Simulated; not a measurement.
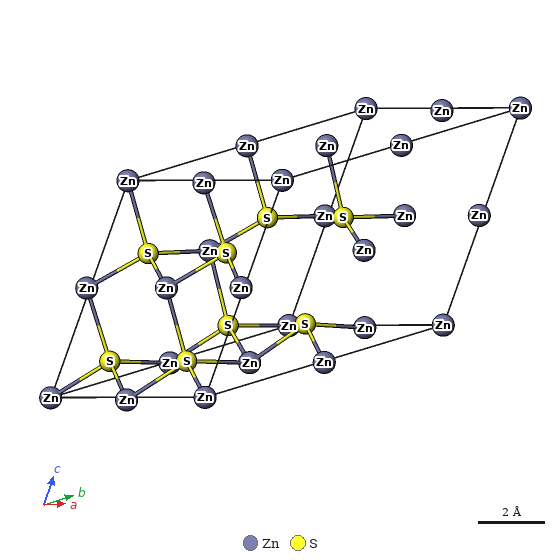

Drawn in the ball-and-stick manner and seen from a general direction. The wireframe shows the supercell. The host is ZnS, in a cell of 16 sites, and the cell carries a charge of -1.

Name the defect and give its surroundings.

A zinc vacancy. Around the empty site lie four S at about 2.3 Å.

Method used: DFT PBE, scalar-relativistic, plane waves, PAW. It ran with a 420 eV plane-wave basis, Brillouin-zone sampling on a 2×2×2 mesh, Gaussian smearing of 0.01 eV, collinear spins.

Does the defect leave unpaired spin?

Yes, a net moment of 0.2 μB per cell in this solution, though bands are partly filled on the k-mesh, so it needn't be a moment of the defect.

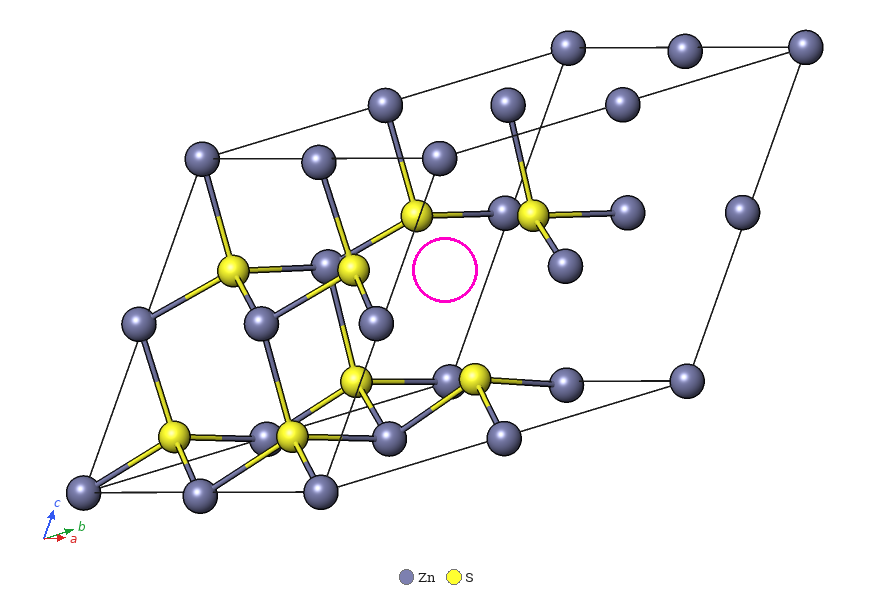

The same cell with a ring at the defect's site.

The atoms were relaxed in the host's cell with DFT PBE, scalar-relativistic, plane waves, PAW.

Run time: the PBE relaxation behind this (15 atoms in its input) took 72 s of wall time on 4 threads of AMD EPYC (Zen 3), with a peak memory of 1.1 GiB. The machine was shared, and the program was a development build.
